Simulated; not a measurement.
# SiC: reflectivity and absorption

Moissanite (SiC) in the hexagonal space group P6₃mc; a = 3.076 Å and c = 5.048 Å. The program computed the response with PBE, for independent particles, on a mesh of 18 × 18 × 9 k-points, with Gaussian lines of 0.25 eV full width. The curves follow from the dielectric function for the field across the optic axis.

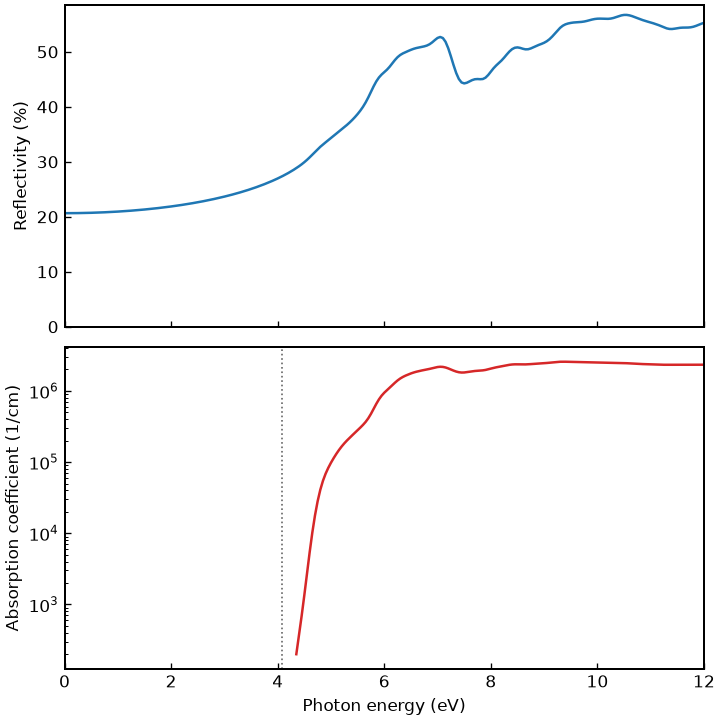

At normal incidence a surface in air reflects 21.9 % of light of 2.0 eV. The dotted line marks the smallest vertical gap on the mesh, 4.08 eV. The absorption curve is drawn from 4.3 eV on, since nearer the gap the width of the lines shapes it. At 5.5 eV the coefficient is 280000 per cm, so the intensity falls to 1/e within 35.7 nm.

Excitons are missing, so measured absorption is stronger near its onset. Local fields are left out too. The smallest gap of all, 2.58 eV on the mesh, is indirect; the weak absorption that sets in there needs phonons and is missing here. PBE as a rule gives too small gaps, so direct absorption probably starts at a higher energy in the real crystal. SiC occurs in many stackings of the same layers; this is one of them.

Cost of the run (SCF and optical response, PBE, SiC, 4 atoms, k-mesh 8×8×5, cutoff 420 eV, dense mesh 18×18×9): 19 s of wall time on 4 threads of Arm Neoverse V2, shared host.
